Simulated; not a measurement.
# Atomic motion in the optical modes of CdGeAs₂

CdGeAs₂, tetragonal, space group I4̄2d (No. 122), with a = 6.047 Å and c = 11.488 Å. The arrows show how the atoms move in two of the vibrations at the zone centre; half a period later all arrows turn round. Modes computed with PBE by linear response, at the computed lattice constants.

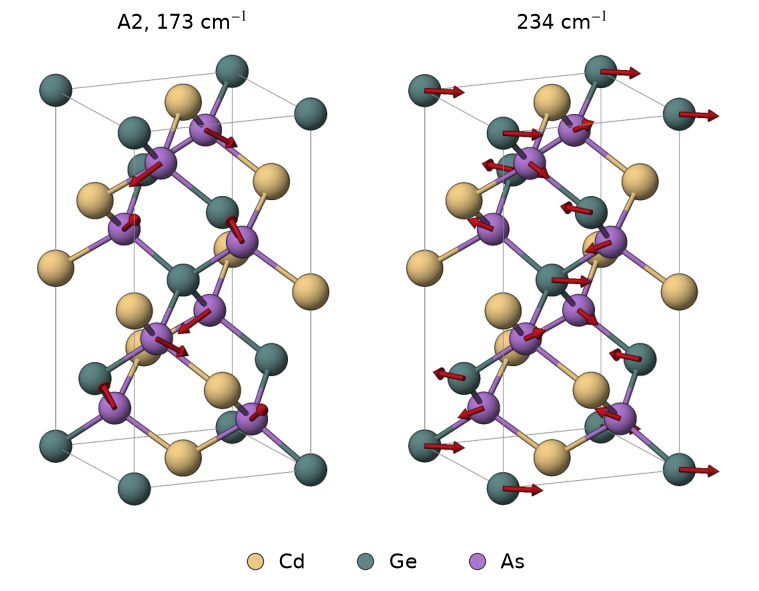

- The A2 mode at 173 cm⁻¹: the Cd atoms and the Ge atoms stay at rest and the As atoms move.
- The mode at 234 cm⁻¹: Ge has 51 % of the kinetic energy.

Cost of the run (DFPT phonons, PBE, CdGeAs2, 8 atoms, k-mesh 8×8×8, cutoff 420 eV): 12 s of wall time on 1 × NVIDIA GB200 (shared by up to 2 runs) with 16 threads of Arm Neoverse V2, shared host.
